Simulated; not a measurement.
The system is Eu2O3, space group P-3m1.

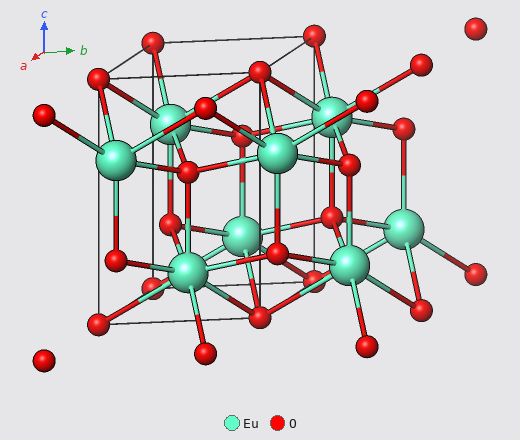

The structure (europium green, oxygen red). Bonds to atoms that aren't drawn are left out. 2×2×1 cells are drawn. Some periodic images of atoms are drawn too.

Symmetry: P-3m1, No. 164, trigonal system. The conventional cell has a = 3.788 Å, b = 3.788 Å, c = 5.821 Å, α = 90.00°, β = 90.00°, γ = 120.00°. Nearest to Eu lie 7 O at 2.27 to 2.60 Å. Nearest to O lie 6 Eu at 2.60 Å. O has 4 Eu at 2.27 to 2.38 Å nearest. Farther neighbours and most contacts between anions are not listed.

```xyz
5
Lattice="3.7883 0.0000 0.0000 -1.8941 3.2808 0.0000 0.0000 0.0000 5.8208" Properties=species:S:1:pos:R:3 pbc="T T T"
Eu    1.8941    1.0936    4.4096
Eu    0.0000    2.1872    1.4112
O     0.0000    0.0000    0.0000
O     1.8941    1.0936    2.0309
O     0.0000    2.1872    3.7900
```

Computed with an electronic-structure code: PBEsol with U = 6 eV on Eu f; plane-wave spin-polarised DFT, collinear, default PAW files, self-consistent single point. Run with cutoff 420 eV, 8×8×6 k-mesh, Fermi-Dirac occupations, smearing width 0.05 eV, search for lower states off, initial order ferro ++, supercell matrix ([1, 0, 0], [0, 1, 0], [0, 0, 1]), start orbitals atoms, PAW set soft 2, starting moments 7 7 0 0 0 μB. The run is spin-polarised. Functional: PBEsol with U = 6 eV on Eu f. The cell is a computed entry of a database, at its computed volume; whether it is the phase that this substance takes at low temperature was not checked, so the results belong to this structure alone. The program's own search for lower states was off in the run that this rests on. Open f shells have many stationary orbital fillings and no spin–orbit coupling acts here, so the state need not be the lowest and spin-only moments miss the orbital part.

Question: What does the calculation give for the site moment?

The site moments add up to 11.55 μB, near the cell's 12.00 μB; the rest lies between the atoms. Symmetry leaves 3 kinds of site among the 5 atoms, and equivalent atoms carry values of equal size. Of the site moment by atom, the largest in size is 5.87 μB, on Eu1.

Site moment by atom:

```tsv
atom	site moment (μB)
Eu1	5.87
Eu2	5.87
O3	-0.07
O4	-0.06
O5	-0.06
```

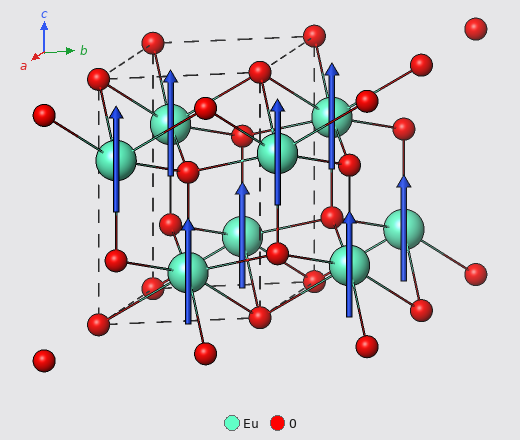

Site moment as arrows, the longest 5.87 μB. Up and down stand for the sign. Arrows give size and sign along the axis of quantisation, drawn up and down the page.

Measured cost: 10 s on 4 threads of Arm Neoverse V1, shared host (SCF, PBEsol+U, spin-polarised, Eu2O3, 5 atoms, k-mesh 8×8×6, cutoff 420 eV).

[Logs and program files are shortened in this print: banners, set-up blocks, solver, clock and traceback lines can be left out without a mark of their own.]

[Logs are printed without paths, hosts, clocks, repeated set-up lines and the standing remarks that a program may print on its own settings, such as how far it seeks lower states.]

[Hosts, paths, dates, database ids (printed as entryN), source tags and the programs' standing remarks are cut or masked in the printed files.]

[Where a cell is said to come from a database of computed structures, the database is the Materials Project.]
